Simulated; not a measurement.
# Single-point calculation of LiPt

The run: single-point calculation of LiPt (slab, 10 atoms in the cell). Method and program: DFT, PBE, plane waves, PAW, no spin polarisation.

The structure derives from an entry of the Crystallography Open Database. Figures and captions count atoms from 1; the log counts them from 0 in places.

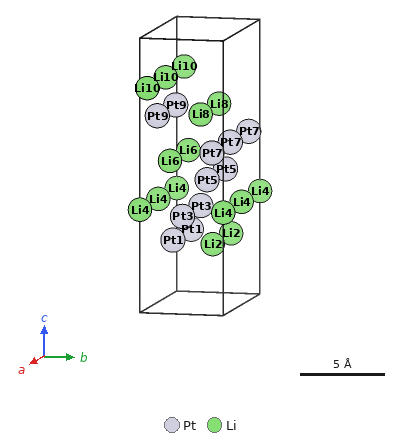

*The structure (spheres-only view of the 2 × 1 repeat of the cell, with the vacuum cut short, seen slightly off an axis; atoms are numbered from 1 in the order of the input).*

## Results in brief

| quantity | value |
| --- | --- |
| outcome | converged |
| electrons treated | 105 |
| free energy | −63642.1407 eV |
| Fermi energy | 3.585 eV |
| gap on the k-point mesh | none (metallic) |
| largest force (length of the vector) | 0.099 eV/Å |
| hardware | 2 threads of Intel Xeon @ 2.50GHz (Skylake/Cascade Lake), 12 GiB of memory available, shared host |
| wall time | 81 s (CPU time 2.6 min) |
| peak memory | 1.5 GiB |

## Notes

Settings chosen away from the usual ones: basis.ecutwfc set to 600 eV (from 420); kpoints.mp_grid.shift set to [0.5, 0.5, 0.0]. Spin–orbit coupling is left out, which matters for Pt.

## The input
```yaml
crystal:
  lattice:
    - [2.7600042265, 0.0, 0.0]
    - [-1.3800021133, 4.857442606, 0.0]
    - [0.0, 0.0, 25.0573091626]
  atoms:
    - { symbol: Pt, position: [0.0991483539, 0.1982949142, 0.3168380955] }
    - { symbol: Li, position: [0.36785407, 0.7356864373, 0.3178948289] }
    - { symbol: Pt, position: [0.7258864499, 0.4517299449, 0.3943619858] }
    - { symbol: Li, position: [0.0010058243, 0.0020158379, 0.4149710275] }
    - { symbol: Pt, position: [0.3301054275, 0.6602044577, 0.4761315627] }
    - { symbol: Li, position: [0.6415509714, 0.283060183, 0.5284536916] }
    - { symbol: Pt, position: [0.9244553454, 0.8489927495, 0.5597354274] }
    - { symbol: Li, position: [0.2865852321, 0.5729037738, 0.6361785554] }
    - { symbol: Pt, position: [0.5560356923, 0.1122504774, 0.6368601856] }
    - { symbol: Li, position: [1.0503545349, 1.1008250276, 0.7185746395] }
basis:
  ecutwfc: "600 eV"
kpoints:
  mp_grid: { grid: [13, 7, 1], shift: [0.5, 0.5, 0.0] }
hamiltonian:
  xc: pbe
scf:
  occupations: { method: gaussian, width: 0.1 }
output:
  forces: true
  eigenvalues: true
efield:
  axis: 3
  dipole_correction: true
  ramp_width: 0.04
```

Run as:
```bash
dft run input.yaml --threads 2 --pin off --max-ram 5632MiB --backend cpu --events-out ev --progress --plain --runs-dir out
```

## Log
```
Engine: dft, x86_64-unknown-linux-gnu
Pseudopotentials: kind: paw
Pseudopotential: Pt, paw, valence charge 18, recommended cutoff 420 eV (normal), Pt.paw
Pseudopotential: Li, paw, valence charge 3, recommended cutoff 420 eV (normal), Li.paw
Functional definition: PBE
  parameter kappa = 0.804
  parameter beta = 0.06672455060314922
  exchange = pbe_x(kappa = kappa, mu = beta*pi^2/3)
  correlation = pbe_c(beta = beta)
Crystal: 10 atoms, lattice volume = 335.932 Å³
Basis set: ecut = 600 eV, 11215 PW (Γ), exchange–correlation on 48×90×432 points (8 copies of the dense FFT grid, shifted against one another)
Bands: 63, of which v1, the nominal top of the filled ones, is band 53 counted from 1 (52 counted from 0)
Symmetry: 1 space group operations
Space group: P1 (ITA 1), of the structure as read, at distance tolerance 7.0e-5 Å
k-points: 46 of 91 (time reversal used)
Non-local potential: Pt, projectors of the file, l = 0: 3, l = 1: 2, l = 2: 2, l = 3: 1
Non-local potential: Li, projectors of the file, l = 0: 3, l = 1: 2, l = 2: 1
PAW form: soft (Blöchl's): semilocal exchange-correlation on the pseudo side does not see the compensation charge
PAW one-centre angular grid: Pt, 590 points (default); XC on 64 Gauss nodes
PAW one-centre angular grid: Li, 110 points (default); XC on 64 Gauss nodes
Initial density: superposition of atomic densities (neutral atoms: chi_scale 0, normalization atom), corrected by the library's trained network
Initial wavefunctions: pseudopotential atomic-orbital guess
Functional: x = pbe(κ = 0.804, μ = 0.2195149727645171), c = pbe(β = 0.06672455060314922)
SCF iter   1: F=—  HF=-63642.279903 eV  |F-HF|=—  |Δ(HF+E_count)|=         —  Δρ=6.38e-3  dr2=4.14e0  ethr=1.77e-3  p=0.234 e·Å  D=1.26e-1 V/Å  ΔV_dip=-3.16 eV  dr2_dipole=3.48e0  V_vac-E_F(+/−)=1.76/4.93 eV  ⟨swp⟩=9.1  Hψ=12437  notcnv=0  defer=2
efield: sawtooth ramp at fractional position 0.9977 (placed from the atoms, in the widest stretch of the axis that holds none; the zero of the levels goes with the place), width 0.0400; the density the first Hamiltonian is built on has a dipole p = 0.234 e·Å; the dipole correction subtracts the counter field D = 1.26e-1 V/Å, which shifts the + side's vacuum level by -3.16 eV against the − side's; the planar-averaged density in the ramp window peaks in size at 1.0e-5 e/Å³
preconditioner: auto → LDOS  [metal: Δε(μ)=0.041 eV  Ē_g=5.445 eV  σ=0.100 eV  W_gap=0.22  n_scr=46 (ndim 8)  ℏωp=15.0 eV  f_vac=0.512  D(μ)=3.63/eV (n_scr^D=20)  β→1.0]
SCF iter   2: F=—  HF=-63642.157277 eV  |F-HF|=—  |Δ(HF+E_count)|=   1.23e-1  Δρ=3.54e-3  dr2=1.09e-1  ethr=1.77e-3  p=0.158 e·Å  D=8.49e-2 V/Å  ΔV_dip=-2.13 eV  dr2_dipole=2.52e-3  V_vac-E_F(+/−)=2.34/4.46 eV  ⟨swp⟩=1.9  Hψ=3607  notcnv=0  defer=129
SCF iter   3: F=—  HF=-63642.150580 eV  |F-HF|=—  |Δ(HF+E_count)|=   6.70e-3  Δρ=2.43e-3  dr2=8.57e-2  ethr=1.03e-4  p=0.161 e·Å  D=8.66e-2 V/Å  ΔV_dip=-2.17 eV  dr2_dipole=3.78e-2  V_vac-E_F(+/−)=2.48/4.65 eV  ⟨swp⟩=2.0  Hψ=4365  notcnv=0  defer=135
SCF iter   4: F=—  HF=-63642.142002 eV  |F-HF|=—  |Δ(HF+E_count)|=   8.58e-3  Δρ=9.32e-4  dr2=7.77e-3  ethr=8.16e-5  p=0.152 e·Å  D=8.16e-2 V/Å  ΔV_dip=-2.05 eV  dr2_dipole=1.35e-3  V_vac-E_F(+/−)=2.53/4.58 eV  ⟨swp⟩=2.0  Hψ=4265  notcnv=0  defer=135
SCF iter   5: F=—  HF=-63642.140547 eV  |F-HF|=—  |Δ(HF+E_count)|=   1.45e-3  Δρ=2.31e-4  dr2=1.12e-3  ethr=7.40e-6  p=0.149 e·Å  D=8.02e-2 V/Å  ΔV_dip=-2.01 eV  dr2_dipole=3.88e-4  V_vac-E_F(+/−)=2.56/4.57 eV  ⟨swp⟩=2.0  Hψ=4029  notcnv=0  defer=135
SCF iter   6: F=—  HF=-63642.140432 eV  |F-HF|=—  |Δ(HF+E_count)|=   1.15e-4  Δρ=9.93e-5  dr2=1.45e-4  ethr=1.07e-6  p=0.148 e·Å  D=7.95e-2 V/Å  ΔV_dip=-1.99 eV  dr2_dipole=5.07e-5  V_vac-E_F(+/−)=2.59/4.58 eV  ⟨swp⟩=2.0  Hψ=4018  notcnv=0  defer=135
SCF iter   7: F=—  HF=-63642.140450 eV  |F-HF|=—  |Δ(HF+E_count)|=   1.77e-5  Δρ=5.49e-5  dr2=5.07e-5  ethr=1.39e-7  p=0.145 e·Å  D=7.82e-2 V/Å  ΔV_dip=-1.96 eV  dr2_dipole=1.23e-5  V_vac-E_F(+/−)=2.62/4.58 eV  ⟨swp⟩=2.0  Hψ=4035  notcnv=0  defer=135
SCF iter   8: F=—  HF=-63642.140674 eV  |F-HF|=—  |Δ(HF+E_count)|=   2.24e-4  Δρ=3.20e-5  dr2=1.74e-5  ethr=4.83e-8  p=0.145 e·Å  D=7.79e-2 V/Å  ΔV_dip=-1.95 eV  dr2_dipole=5.84e-6  V_vac-E_F(+/−)=2.63/4.58 eV  ⟨swp⟩=2.0  Hψ=4080  notcnv=0  defer=127
SCF iter   9: F=—  HF=-63642.140673 eV  |F-HF|=—  |Δ(HF+E_count)|=   1.03e-7  Δρ=1.09e-5  dr2=1.78e-6  ethr=1.65e-8  p=0.144 e·Å  D=7.78e-2 V/Å  ΔV_dip=-1.95 eV  dr2_dipole=7.36e-7  V_vac-E_F(+/−)=2.63/4.58 eV  ⟨swp⟩=2.0  Hψ=3768  notcnv=0  defer=127
SCF iter  10: F=—  HF=-63642.140674 eV  |F-HF|=—  |Δ(HF+E_count)|=   4.47e-7  Δρ=4.33e-6  dr2=1.66e-7  ethr=1.70e-9  p=0.144 e·Å  D=7.78e-2 V/Å  ΔV_dip=-1.95 eV  dr2_dipole=2.57e-8  V_vac-E_F(+/−)=2.63/4.58 eV  ⟨swp⟩=2.0  Hψ=3974  notcnv=0  defer=127
SCF iter  11: F=-63642.140674 eV  HF=-63642.140674 eV  |F-HF|=1.01e-8  |Δ(HF+E_count)|=   6.94e-8  Δρ=2.06e-6  dr2=3.14e-8  ethr=9.52e-11  p=0.144 e·Å  D=7.78e-2 V/Å  ΔV_dip=-1.95 eV  dr2_dipole=4.36e-11  V_vac-E_F(+/−)=2.63/4.58 eV  ⟨swp⟩=15.0  Hψ=12434  notcnv=0
SCF 1 converged in 11 iterations: F = -63642.140674 eV  dr2 = 3.14e-8
  greatest PAW one-centre occupation: 1.000 electrons in one spin orbital (limit 2), on the Pt atom at site 4 (counted from 0), in its partial waves of l = 0
```

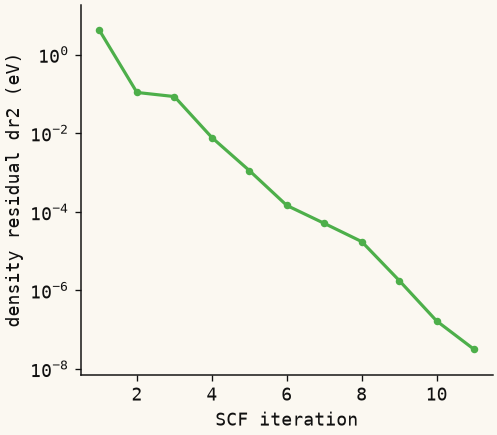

*Convergence of the self-consistent field: density residual dr2 against the SCF iteration.*

The residual falls at every step.

```
SCF converged after 11 iterations
Free energy (F): -63642.140674 eV
Harris-Foulkes:  -63642.140674 eV  (|F-HF|=1.01e-8)
Internal energy: -63642.123295 eV  (E = F + TS)
E sigma→0 (E₀):  -63642.131984 eV
Entropy (-TS):   -0.017379 eV (-1.738 meV/atom)
Fermi energy:    3.584790 eV
Dipole field:    D = 0.077767 V/Å  (p = 0.144372 e·Å, saw-weighted, corrected)
Work function:   Φ+ = 2.6309 eV   Φ− = 4.5796 eV
Levels:          The Fermi level and band energies are counted from a zero that moves with the ramp; work functions are not
--- Per-component energies (eV) ---
  E_band       = -2780.329427
  E_kinetic    = 3303.552032
  E_local      = -118134.066424  (includes V_loc(G=0)·N_el)
  E_nonlocal   = 833.029797
  E_hartree    = 57152.473951
  E_xc         = -1362.818120
  E_vxc        = -1583.073901  (∫ρ·V_xc dr)
  E_paw        = -47377.193619  (= ΣΔE_a)
  E_vpaw       = -1511.775389  (= ΣTr[D̂ρ^β])
  E_aug_tail   = 0.000298  (compensation charges beyond the density's cutoff)
  E_efield     = 0.005614  (sawtooth field / dipole correction)
  E_vefield    = 7.026777  (∫n·V_field dr)
  E_ewald      = 41942.893177
  E_smearing   = -0.017379  (= −TS)
  E_closure    = -0.000000  (closes the sum)
  Σ components = -63642.140674   (vs F -63642.140674, Δ=0.00e0)
--- Forces (eV/Å), atoms counted from 1 ---
  atom   1  Pt     0.00039002    -0.03417761    -0.07381630
  atom   2  Li    -0.00038848    -0.00350800     0.02439502
  atom   3  Pt    -0.00039734     0.03974727     0.09084853
  atom   4  Li     0.00003047     0.01656740    -0.01281545
  atom   5  Pt     0.00041840    -0.02609740    -0.02814641
  atom   6  Li     0.00015808     0.01015849    -0.01206376
  atom   7  Pt     0.00098214    -0.00156618     0.01199734
  atom   8  Li    -0.00026516     0.00336898    -0.00199930
  atom   9  Pt    -0.00119903     0.00276225     0.00228236
  atom  10  Li     0.00027085    -0.00732963    -0.00067231
  max |Σ_I F_I| component: 7.44e-5 eV/Å
--- Band table (eV; the first three rows and the last of 46) ---
  k-point 0: bands = ["-94.5406", "-94.4728", "-94.4088", "-94.1141", "-93.7969", "-49.0538", "-48.8375", "-48.7766", "-48.6919", "-48.6705", "-48.6071", "-48.4951", "-48.4454", "-48.3839", "-48.3761", "-48.2995", "-48.1950", "-48.1095", "-48.0144", "-47.8352", "-42.9699", "-42.1182", "-42.0903", "-41.9564", "-41.8793", "-4.0793", "-3.1180", "-2.4318", "-1.9812", "-1.7242", "-0.7947", "-0.5362", "-0.2904", "-0.0516", "0.1479", "0.2451", "0.4400", "0.5404", "0.7725", "0.8728", "1.2919", "1.3686", "1.5542", "1.7114", "1.9735", "2.0170", "2.3097", "2.4482", "2.5987", "2.6537", "2.8808", "2.9182", "3.1358", "3.4584", "4.0348", "4.2010", "4.6755", "5.0591", "5.3174", "5.7055", "6.3429", "6.5905", "7.7412"]
  k-point 1: bands = ["-94.5406", "-94.4728", "-94.4088", "-94.1141", "-93.7969", "-49.0539", "-48.8376", "-48.7766", "-48.6919", "-48.6705", "-48.6071", "-48.4953", "-48.4453", "-48.3840", "-48.3761", "-48.2995", "-48.1951", "-48.1096", "-48.0144", "-47.8353", "-42.9699", "-42.1177", "-42.0901", "-41.9559", "-41.8790", "-4.0126", "-3.0541", "-2.4143", "-1.9947", "-1.7355", "-0.7189", "-0.3556", "-0.2229", "-0.0232", "0.2223", "0.3520", "0.4461", "0.5401", "0.7297", "0.8298", "1.2607", "1.3285", "1.5213", "1.6222", "1.7878", "2.0416", "2.3257", "2.4140", "2.4922", "2.6597", "2.8187", "2.8968", "3.1182", "3.4354", "3.7785", "4.0008", "4.2557", "4.5079", "5.0574", "5.6620", "6.5408", "6.6949", "7.5576"]
  k-point 2: bands = ["-94.5406", "-94.4728", "-94.4088", "-94.1141", "-93.7969", "-49.0539", "-48.8376", "-48.7766", "-48.6919", "-48.6705", "-48.6071", "-48.4957", "-48.4453", "-48.3840", "-48.3762", "-48.2995", "-48.1952", "-48.1097", "-48.0144", "-47.8354", "-42.9699", "-42.1171", "-42.0899", "-41.9553", "-41.8787", "-3.9363", "-2.9778", "-2.3956", "-2.0099", "-1.7486", "-0.6140", "-0.1981", "-0.0524", "0.1436", "0.2315", "0.4225", "0.4641", "0.5565", "0.7728", "0.8438", "1.0359", "1.2952", "1.3390", "1.4745", "1.6590", "2.0690", "2.1423", "2.3456", "2.4735", "2.6295", "2.6788", "2.8974", "3.0333", "3.2458", "3.5799", "3.8335", "4.1018", "4.6649", "4.9722", "5.3741", "6.1250", "7.0198", "7.6341"]
  k-point 45: bands = ["-94.5267", "-94.4620", "-94.3975", "-94.1025", "-93.7851", "-49.0735", "-49.0350", "-48.9179", "-48.8096", "-48.7712", "-48.7316", "-48.5358", "-48.4596", "-48.4253", "-48.3747", "-48.3626", "-48.2595", "-48.1714", "-48.0998", "-47.8120", "-42.9520", "-42.0993", "-42.0718", "-41.9375", "-41.8605", "-2.2814", "-2.2389", "-1.3845", "-1.2075", "-0.8127", "-0.7500", "-0.4946", "-0.3015", "-0.1492", "0.0955", "0.5607", "0.8487", "1.0637", "1.3807", "1.4404", "1.5532", "1.7309", "1.8286", "1.8841", "2.1126", "2.1386", "2.2013", "2.3716", "3.2794", "3.7178", "4.7395", "5.2297", "5.4035", "5.6308", "5.8541", "5.9363", "6.0070", "6.8090", "7.8930", "8.3001", "8.4190", "9.0118", "9.2248"]
```

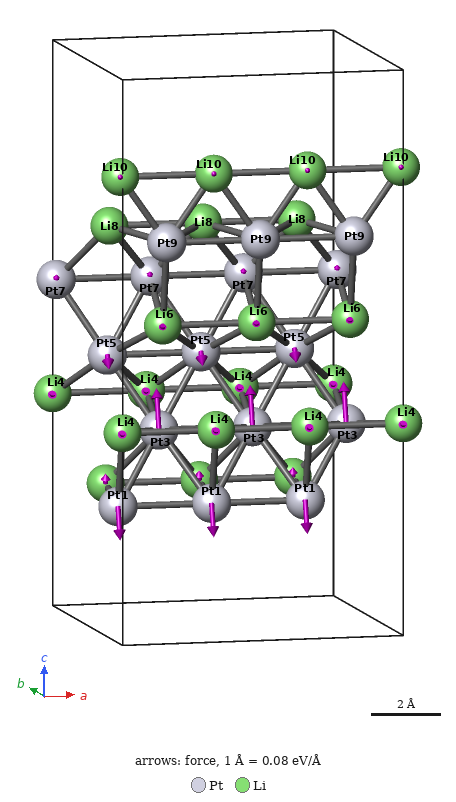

*Forces on the atoms as pink arrows (ball-and-stick view of the 3 × 1 repeat of the cell, with the vacuum cut short, seen slightly off an axis; atoms are numbered from 1 in the order of the input); the smallest are left out.*

The largest act on Pt3 (0.10 eV/Å); Pt1 (0.08 eV/Å); Pt5 (0.04 eV/Å). The geometry is not a stationary point of this energy.

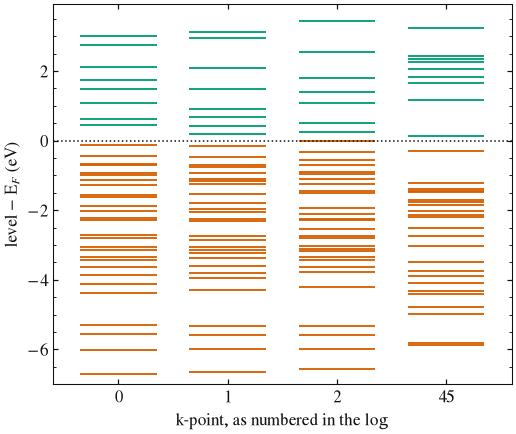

*Kohn–Sham levels near the Fermi level (dotted) at the few k-points that the log prints; levels within 0.02 eV of each other stand side by side.*

The system is metallic on the full mesh.
